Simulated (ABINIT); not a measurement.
## PbI2 (P-3m1): G0W0 in ABINIT against the screening cutoff in the self-energy

Wanted: the cheapest screening cutoff in the self-energy that holds the gap of PbI2 (P-3m1).

Main program and level: ABINIT 10.8.3; PBE and many-body steps on it, plane waves.

## Step 1: The starting structure

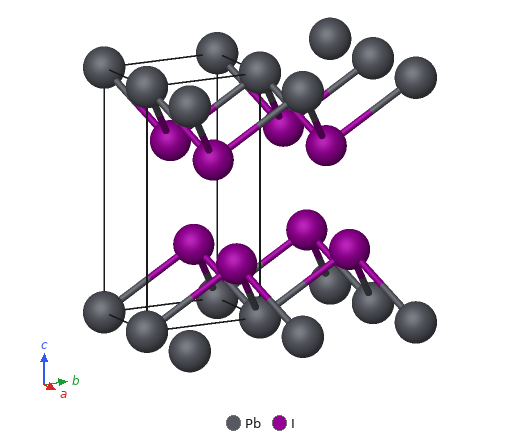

The cell as given, slightly off an axis (lead dark grey, iodine purple). 2×2×1 cells are drawn. Bonds to atoms that aren't drawn are left out. Some periodic images of atoms are drawn too.

Coordinates:

```cif
data_structure
_symmetry_space_group_name_H-M 'P-3m1'
_symmetry_Int_Tables_number 164
_cell_length_a 4.5550
_cell_length_b 4.5550
_cell_length_c 6.9770
_cell_angle_alpha 90.000
_cell_angle_beta 90.000
_cell_angle_gamma 120.000
_cell_volume 125.36
loop_
_atom_site_label
_atom_site_type_symbol
_atom_site_symmetry_multiplicity
_atom_site_Wyckoff_symbol
_atom_site_fract_x
_atom_site_fract_y
_atom_site_fract_z
_atom_site_occupancy
Pb1 Pb 1 a 0.00000 0.00000 0.00000 1
I1 I 2 d 0.33333 0.66667 0.26500 1
```

The cell and positions come from the Crystallography Open Database and are kept as given unless a step says otherwise. Spin-orbit coupling is left out unless a step names it.

## Step 2: Screening, 3×3×2 mesh, 388 bands, screening to 217.7 eV

This step: ABINIT 10.8.3; RPA screening on PBE, plane waves, norm-conserving pseudopotentials.

The RPA dielectric matrix is built and inverted for each q.

Contents of run.abi:

```
acell 3*1.0 Angstrom
rprim 
  4.554999999978 0.000000000005 0.000000000000
  -2.277499999993 3.944745714217 0.000000000000
  0.000000000000 0.000000000000 6.977000000000
ntypat 2
znucl 82 53
natom 3
typat 1 2 2
xred 
  0.000000000000 0.000000000000 0.000000000000
  0.333333333333 0.666666666667 0.265000000000
  0.666666666667 0.333333333333 0.735000000000
pp_dirpath "pseudos"
pseudos "Pb.upf, I.upf"
ecut 31
ngkpt 3 3 2
nshiftk 1
shiftk 0 0 0
kptopt 1
chksymbreak 0
istwfk *1
occopt 1
irdwfk 1
optdriver 3
nband 388
ecuteps 8
inclvkb 2
awtr 1
symchi 1
indata_prefix "in"
outdata_prefix "out"
tmpdata_prefix "tmp"
```

Command:

```bash
$ OMP_NUM_THREADS=1 mpirun -n 4 abinit run.abi > log
```

The log of the run:

```text
.Version 10.8.3 of ABINIT. v10.8.2 released Aug 2026.

 Symmetries : space group P-3 m 1 (#164); Bravais hP (primitive hexag.)
[... echo of the input left out ...]
== DATASET  1 ==================================================================
-   mpi_nproc: 4, omp_nthreads: 1 (-1 if OMP is not activated)

--- !DatasetInfo
iteration_state: {dtset: 1, }
dimensions: {natom: 3, nkpt: 6, mband: 388, nsppol: 1, nspinor: 1, nspden: 1, mpw: 7018, }
cutoff_energies: {ecut:  31.0, pawecutdg:  -1.0, }
electrons: {nelect:   2.80000000E+01, charge:   0.00000000E+00, occopt:   1.00000000E+00, tsmear:   1.00000000E-02, }

 SCREENING: Calculation of the susceptibility and dielectric matrices

 Based on a program developped by R.W. Godby, V. Olevano, G. Onida, and L. Reining.
 Incorporated in ABINIT by V. Olevano, G.-M. Rignanese, and M. Torrent.
.Using double precision arithmetic ; gwpc =  8

[... cell and pseudopotentials left out ...]
--------------------------------------------------------------------------------

 ==== K-mesh for the wavefunctions ====
 Number of points in the irreducible wedge :     6
[... list of points left out ...]
 Together with 12 symmetry operations and time-reversal symmetry
 yields    18 points in the full Brillouin Zone.

 ==== Q-mesh for the screening function ====
 Number of points in the irreducible wedge :     6
[... list of points left out ...]
 Together with 12 symmetry operations and time-reversal symmetry
 yields    18 points in the full Brillouin Zone.

 setmesh: FFT mesh size selected  =    30x   30x   50
          total number of points  =        45000

 vcoul_init : cutoff-mode = AUXILIARY_FUNCTION
 q-points for optical limit:   1
     1)      0.000010    0.000020    0.000030

- screening: taking advantage of time-reversal symmetry
- Maximum band index for partially occupied states nbvw = 14
- Remaining bands to be divided among processors   nbcw = 374
- Number of bands treated by each node ~93

 Number of electrons calculated from density =   28.0000; Expected =   28.0000
 average of density, n =  0.033097
 r_s =    1.9322
 omega_plasma =   17.5488 [eV]

 calculating chi0 at frequencies [eV] :
  1    0.000000E+00    0.000000E+00
  2    0.000000E+00    1.754883E+01

--------------------------------------------------------------------------------
  q-point number  1        q = ( 0.000000, 0.000000, 0.000000) [r.l.u.]
--------------------------------------------------------------------------------
[... chi0 elements left out ...]
 For q-point:  0.000010 0.000020 0.000030
  dielectric constant =   6.1394
  dielectric constant without local fields =   7.6829

  Average fulfillment of the sum rule on Im[epsilon] for q-point    1 :    125.79  [%]
[... wings left out ...]
  q-point number  2        q = ( 0.333333, 0.000000, 0.000000) [r.l.u.]
--------------------------------------------------------------------------------
[... chi0 elements left out ...]
  Average fulfillment of the sum rule on Im[epsilon] for q-point    2 :    133.50  [%]

 [... 4 further q-points ...]
```

Run time: 5.5 min. Hardware: 4 MPI ranks of Arm Neoverse V1, shared host; peak memory 2.5 GiB; 22 min of CPU time.

This step gave:

```
ε∞ with local fields, on this mesh, along the program's q direction : 6.139
the same without local fields                                       : 7.683
plasma frequency                                                    : 17.55 eV
plane waves in the screening matrix                                 : 929
```

Local fields lower ε∞ by 20 %. On a Γ-centred mesh this coarse the value itself is usually too large, while a short band sum pulls it down.

## Step 3: 0.8 Ha

This step: G0W0 on PBE, plane waves, norm-conserving pseudopotentials.

Changes to run.abi since step 2:

```diff
@@ -24,8 +24,17 @@
 irdwfk 1
-optdriver 3
+optdriver 4
 nband 388
-ecuteps 8
-inclvkb 2
-awtr 1
-symchi 1
+gwcalctyp 0
+ecutsigx 31
+symsigma 1
+nkptgw 2
+kptgw 
+  0.0000000000 0.0000000000 0.5000000000
+  0.0000000000 0.0000000000 0.0000000000
+bdgw 
+  12 17
+  12 17
+ecuteps 0.8
+irdscr 1
+ppmodel 1
 indata_prefix "in"
```

The log of the run:

```text
.Version 10.8.3 of ABINIT. v10.8.2 released Aug 2026.

 Symmetries : space group P-3 m 1 (#164); Bravais hP (primitive hexag.)
[... echo of the input left out ...]
== DATASET  1 ==================================================================
-   mpi_nproc: 4, omp_nthreads: 1 (-1 if OMP is not activated)

--- !DatasetInfo
iteration_state: {dtset: 1, }
dimensions: {natom: 3, nkpt: 6, mband: 388, nsppol: 1, nspinor: 1, nspden: 1, mpw: 7018, }
cutoff_energies: {ecut:  31.0, pawecutdg:  -1.0, }
electrons: {nelect:   2.80000000E+01, charge:   0.00000000E+00, occopt:   1.00000000E+00, tsmear:   1.00000000E-02, }

 SIGMA: Calculation of the GW corrections

 Based on a program developped by R.W. Godby, V. Olevano, G. Onida, and L. Reining.
 Incorporated in ABINIT by V. Olevano, G.-M. Rignanese, and M. Torrent.
.Using double precision arithmetic ; gwpc =  8

[... cell and pseudopotentials left out ...]
--------------------------------------------------------------------------------

 ==== K-mesh for the wavefunctions ====
 Number of points in the irreducible wedge :     6
[... list of points left out ...]
 Together with 12 symmetry operations and time-reversal symmetry
 yields    18 points in the full Brillouin Zone.

 ==== Q-mesh for screening function ====
 Number of points in the irreducible wedge :     6
[... list of points left out ...]
 Together with 12 symmetry operations and time-reversal symmetry
 yields    18 points in the full Brillouin Zone.

 vcoul_init : cutoff-mode = AUXILIARY_FUNCTION
 q-points for optical limit:   1
     1)      0.000010    0.000020    0.000030
 setmesh: FFT mesh size selected  =    40x   40x   72
          total number of points  =       115200

 Number of electrons calculated from density =   28.0000; Expected =   28.0000
 average of density, n =  0.033097
 r_s =    1.9322
 omega_plasma =   17.5488 [eV]

 === KS Band Gaps ===
  >>>> For spin  1
   Minimum direct gap =   2.2206 [eV], located at k-point      :   0.0000  0.0000  0.5000
   Fundamental gap    =   2.2206 [eV], Top of valence bands at :   0.0000  0.0000  0.5000
                                       Bottom of conduction at :   0.0000  0.0000  0.5000
 SIGMA fundamental parameters:
 PLASMON POLE MODEL  1
 number of plane-waves for SigmaX                 6957
 number of plane-waves for SigmaC and W             23
 number of plane-waves for wavefunctions          6957
 number of bands                                   388
 number of independent spin polarizations            1
 number of spinorial components                      1
 number of k-points in IBZ                           6
 number of q-points in IBZ                           6
 number of symmetry operations                      12
 number of k-points in BZ                           18
 number of q-points in BZ                           18
 number of frequencies for dSigma/dE                 9
 frequency step for dSigma/dE [eV]                0.25
 number of omega for Sigma on real axis              0
 max omega for Sigma on real axis  [eV]           0.00
 zcut for avoiding poles [eV]                     0.10

 EPSILON^-1 parameters (SCR file):
 dimension of the eps^-1 matrix on file            929
 dimension of the eps^-1 matrix used                23
 number of plane-waves for wavefunctions          6957
 number of bands                                   388
 number of q-points in IBZ                           6
 number of frequencies                               2
 number of real frequencies                          1
 number of imag frequencies                          1

 matrix elements of self-energy operator (all in [eV])

 Perturbative Calculation

--- !SelfEnergy_ee
iteration_state: {dtset: 1, }
kpoint     : [   0.000,    0.000,    0.500, ]
spin       : 1
KS_gap     :    2.221
QP_gap     :    2.535
Delta_QP_KS:    0.314
data: !SigmaeeData |
     Band     E0 <VxcDFT>   SigX SigC(E0)      Z dSigC/dE  Sig(E)    E-E0       E
       12   0.543 -11.450 -14.019   2.314   0.807  -0.240 -11.656  -0.206   0.337
       13   0.543 -11.450 -14.019   2.314   0.807  -0.240 -11.656  -0.206   0.337
       14   1.299 -11.859 -13.771   1.787   0.814  -0.229 -11.960  -0.101   1.198
       15   3.520  -8.922  -5.802  -2.861   0.824  -0.214  -8.709   0.213   3.733
       16   4.474 -10.002  -6.950  -2.621   0.820  -0.219  -9.649   0.353   4.827
       17   4.474 -10.002  -6.950  -2.621   0.820  -0.219  -9.649   0.353   4.827

--- !SelfEnergy_ee
iteration_state: {dtset: 1, }
kpoint     : [   0.000,    0.000,    0.000, ]
spin       : 1
KS_gap     :    3.170
QP_gap     :    3.691
Delta_QP_KS:    0.521
data: !SigmaeeData |
     Band     E0 <VxcDFT>   SigX SigC(E0)      Z dSigC/dE  Sig(E)    E-E0       E
[...]
15   3.762  -9.089  -5.925  -2.822   0.821  -0.217  -8.808   0.281   4.043
       16   4.664 -10.191  -7.064  -2.658   0.818  -0.222  -9.808   0.383   5.047
       17   4.664 -10.191  -7.064  -2.658   0.818  -0.222  -9.808   0.383   5.047

== END DATASET(S) ==============================================================
================================================================================

 -outvars: echo values of variables after computation  --------
           etotal      0.0000000000E+00
            nband         388
             nkpt           6
          spgroup         164
 [... the other variables as echoed above ...]

 Calculation completed.
```

Elapsed: 6.6 s, on 4 MPI ranks; peak memory 1.4 GiB; 26 s of CPU time.

Numbers from this step:

```
G0W0 gap on the points computed              : 2.535 eV
starting gap on the mesh                     : 2.221 eV
k of the valence top                         : 0, 0, 0.5
k of the conduction bottom                   : 0, 0, 0.5
Z at the valence top                         : 0.814
Z at the conduction bottom                   : 0.824
least direct G0W0 gap on the computed points : 2.535 eV
```

## Step 4: 1.6 Ha

Changes to run.abi since step 3:

```diff
@@ -36,3 +36,3 @@
   12 17
-ecuteps 0.8
+ecuteps 1.6
 irdscr 1
```

The log of the run:

```text
.Version 10.8.3 of ABINIT. v10.8.2 released Aug 2026.

 Symmetries : space group P-3 m 1 (#164); Bravais hP (primitive hexag.)
[... echo of the input left out ...]
== DATASET  1 ==================================================================
-   mpi_nproc: 4, omp_nthreads: 1 (-1 if OMP is not activated)

--- !DatasetInfo
iteration_state: {dtset: 1, }
dimensions: {natom: 3, nkpt: 6, mband: 388, nsppol: 1, nspinor: 1, nspden: 1, mpw: 7018, }
cutoff_energies: {ecut:  31.0, pawecutdg:  -1.0, }
electrons: {nelect:   2.80000000E+01, charge:   0.00000000E+00, occopt:   1.00000000E+00, tsmear:   1.00000000E-02, }

 SIGMA: Calculation of the GW corrections

 Based on a program developped by R.W. Godby, V. Olevano, G. Onida, and L. Reining.
 Incorporated in ABINIT by V. Olevano, G.-M. Rignanese, and M. Torrent.
.Using double precision arithmetic ; gwpc =  8

[... cell and pseudopotentials left out ...]
--------------------------------------------------------------------------------

 ==== K-mesh for the wavefunctions ====
 Number of points in the irreducible wedge :     6
[... list of points left out ...]
 Together with 12 symmetry operations and time-reversal symmetry
 yields    18 points in the full Brillouin Zone.

 ==== Q-mesh for screening function ====
 Number of points in the irreducible wedge :     6
[... list of points left out ...]
 Together with 12 symmetry operations and time-reversal symmetry
 yields    18 points in the full Brillouin Zone.

 vcoul_init : cutoff-mode = AUXILIARY_FUNCTION
 q-points for optical limit:   1
     1)      0.000010    0.000020    0.000030
 setmesh: FFT mesh size selected  =    40x   40x   72
          total number of points  =       115200

 Number of electrons calculated from density =   28.0000; Expected =   28.0000
[...]
number of omega for Sigma on real axis              0
 max omega for Sigma on real axis  [eV]           0.00
 zcut for avoiding poles [eV]                     0.10

 EPSILON^-1 parameters (SCR file):
 dimension of the eps^-1 matrix on file            929
 dimension of the eps^-1 matrix used                97
 number of plane-waves for wavefunctions          6957
 number of bands                                   388
 number of q-points in IBZ                           6
 number of frequencies                               2
 number of real frequencies                          1
 number of imag frequencies                          1

 matrix elements of self-energy operator (all in [eV])

 Perturbative Calculation

--- !SelfEnergy_ee
iteration_state: {dtset: 1, }
kpoint     : [   0.000,    0.000,    0.500, ]
spin       : 1
KS_gap     :    2.221
QP_gap     :    2.718
Delta_QP_KS:    0.498
data: !SigmaeeData |
     Band     E0 <VxcDFT>   SigX SigC(E0)      Z dSigC/dE  Sig(E)    E-E0       E
       12   0.543 -11.450 -14.019   2.029   0.786  -0.273 -11.875  -0.424   0.119
       13   0.543 -11.450 -14.019   2.029   0.786  -0.273 -11.875  -0.424   0.119
       14   1.299 -11.859 -13.771   1.404   0.794  -0.259 -12.262  -0.403   0.896
[...]
--- !SelfEnergy_ee
iteration_state: {dtset: 1, }
kpoint     : [   0.000,    0.000,    0.000, ]
spin       : 1
KS_gap     :    3.170
QP_gap     :    3.773
Delta_QP_KS:    0.603
data: !SigmaeeData |
     Band     E0 <VxcDFT>   SigX SigC(E0)      Z dSigC/dE  Sig(E)    E-E0       E
[...]
16   4.664 -10.191  -7.064  -2.903   0.803  -0.246 -10.012   0.179   4.843
       17   4.664 -10.191  -7.064  -2.903   0.803  -0.246 -10.012   0.179   4.843

== END DATASET(S) ==============================================================
================================================================================

 -outvars: echo values of variables after computation  --------
           etotal      0.0000000000E+00
            nband         388
             nkpt           6
          spgroup         164
 [... the other variables as echoed above ...]

 Calculation completed.
```

Run time: 9.8 s. Hardware: 4 MPI ranks; peak memory 1.5 GiB; 39 s of CPU time.

This step gave:

| Quantity | Value |
| --- | --- |
| G0W0 gap on the points computed | 2.718 eV |
| starting gap on the mesh | 2.221 eV |
| k of the valence top | 0, 0, 0.5 |
| k of the conduction bottom | 0, 0, 0.5 |
| Z at the valence top | 0.794 |
| Z at the conduction bottom | 0.811 |
| least direct G0W0 gap on the computed points | 2.718 eV |

## Step 5: 2.8 Ha

The self-energy is evaluated for the states that the input lists, and the levels follow from it, in one-shot runs by the linearised quasiparticle equation.

Changes to run.abi since step 4:

```diff
@@ -36,3 +36,3 @@
   12 17
-ecuteps 1.6
+ecuteps 2.8
 irdscr 1
```

The log of the run:

```text
.Version 10.8.3 of ABINIT. v10.8.2 released Aug 2026.

 Symmetries : space group P-3 m 1 (#164); Bravais hP (primitive hexag.)
[... echo of the input left out ...]
== DATASET  1 ==================================================================
-   mpi_nproc: 4, omp_nthreads: 1 (-1 if OMP is not activated)

--- !DatasetInfo
iteration_state: {dtset: 1, }
dimensions: {natom: 3, nkpt: 6, mband: 388, nsppol: 1, nspinor: 1, nspden: 1, mpw: 7018, }
cutoff_energies: {ecut:  31.0, pawecutdg:  -1.0, }
[...]
Band     E0 <VxcDFT>   SigX SigC(E0)      Z dSigC/dE  Sig(E)    E-E0       E
[...]
16   4.664 -10.191  -7.064  -2.995   0.800  -0.250 -10.086   0.105   4.769
       17   4.664 -10.191  -7.064  -2.995   0.800  -0.250 -10.086   0.105   4.769

== END DATASET(S) ==============================================================
================================================================================

 -outvars: echo values of variables after computation  --------
           etotal      0.0000000000E+00
            nband         388
             nkpt           6
          spgroup         164
 [... the other variables as echoed above ...]

 Calculation completed.
```

It took 18 s on 4 MPI ranks; peak memory 1.6 GiB.

This step gave:

| Quantity | Value |
| --- | --- |
| G0W0 gap on the points computed | 2.822 eV |
| starting gap on the mesh | 2.221 eV |
| k of the valence top | 0, 0, 0.5 |
| k of the conduction bottom | 0, 0, 0.5 |
| least direct G0W0 gap on the computed points | 2.822 eV |

The gap on the mesh goes from 2.22 eV to 2.82 eV, a correction of +0.60 eV.

## Step 6: 4 Ha

Changes to run.abi since step 5:

```diff
@@ -36,3 +36,3 @@
   12 17
-ecuteps 2.8
+ecuteps 4
 irdscr 1
```

The log of the run:

```text
.Version 10.8.3 of ABINIT. v10.8.2 released Aug 2026.

 Symmetries : space group P-3 m 1 (#164); Bravais hP (primitive hexag.)
[... echo of the input left out ...]
== DATASET  1 ==================================================================
-   mpi_nproc: 4, omp_nthreads: 1 (-1 if OMP is not activated)

--- !DatasetInfo
iteration_state: {dtset: 1, }
dimensions: {natom: 3, nkpt: 6, mband: 388, nsppol: 1, nspinor: 1, nspden: 1, mpw: 7018, }
cutoff_energies: {ecut:  31.0, pawecutdg:  -1.0, }
[...]
Band     E0 <VxcDFT>   SigX SigC(E0)      Z dSigC/dE  Sig(E)    E-E0       E
[...]
16   4.664 -10.191  -7.064  -3.060   0.799  -0.251 -10.138   0.053   4.717
       17   4.664 -10.191  -7.064  -3.060   0.799  -0.251 -10.138   0.053   4.717

== END DATASET(S) ==============================================================
================================================================================

 -outvars: echo values of variables after computation  --------
           etotal      0.0000000000E+00
            nband         388
             nkpt           6
          spgroup         164
 [... the other variables as echoed above ...]

 Calculation completed.
```

Run time: 37 s. Hardware: 4 MPI ranks; peak memory 1.7 GiB.

This step gave:

| Property | Result |
| --- | --- |
| G0W0 gap on the points computed | 2.89 eV |
| starting gap on the mesh | 2.221 eV |
| k of the valence top | 0, 0, 0.5 |
| k of the conduction bottom | 0, 0, 0.5 |
| least direct G0W0 gap on the computed points | 2.89 eV |

Against the run before, the gap moves by +0.068 eV.

(Continued in part 2 of 2.)

[Paths, hosts, dates, memory and timing lines, banners, echoed tables and standing remarks are left out of the program output.]

[Logs are printed without paths, hosts, clocks, repeated set-up lines and the standing remarks that a program may print on its own settings, such as how far it seeks lower states.]

[Runs of the session that timed out or met a known fault of the program may be left out.]

[Hosts, paths, dates, database ids (printed as entryN), source tags and the programs' standing remarks are cut or masked in the printed files.]

[G0W0 gaps are taken among the corrected bands and points alone; a level outside them can change the order at an edge.]

[Where the unnamed code stands beside ABINIT at settings called matched, ABINIT's density can come from a denser mesh and the files from another edition; pairs whose starting gaps differed by over 0.03 eV were left out, so agreement reads better than it is.]
